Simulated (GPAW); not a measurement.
# The S K edge of LaS beside the emission into the same level

LaS in the cubic space group Fm3̄m, with a = 5.854 Å. The absorbing S atom has six La at 2.93 Å as nearest neighbours. The S K edge was computed with LDA in GPAW, from dipole transitions into the empty bands. The core level stays filled, so the final states are those of the ground state. Each line is drawn as a Gaussian of 0.9 eV full width that widens to 3.5 eV at 25 eV.

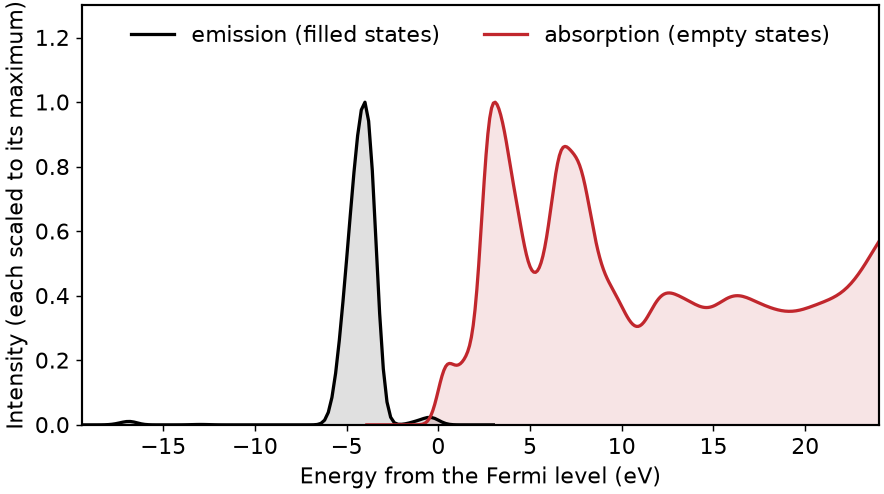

The emission is strongest 4.0 eV below the Fermi level, the absorption 3.1 eV above it. There is no gap on the mesh used, so the filled and empty parts meet. Both parts show the p character at the S atom: emission that of the filled bands, absorption that of the empty ones. Such bands belong to the neighbours as well. The missing core hole would change the absorption, in the first few eV most of all.

Measured cost of the runs behind these results (GPAW, LDA, LaS, 2 atoms, cutoff 430 eV), all on 2 MPI ranks of Arm Neoverse N1, shared host:

| run | k-mesh | spectrum's k-mesh | empty bands | wall time |
| --- | --- | --- | --- | --- |
| SCF | 7×7×7 | – | – | 14 s |
| core-level spectrum | 10×10×10 | 9×9×9 | 38 | 99 s |
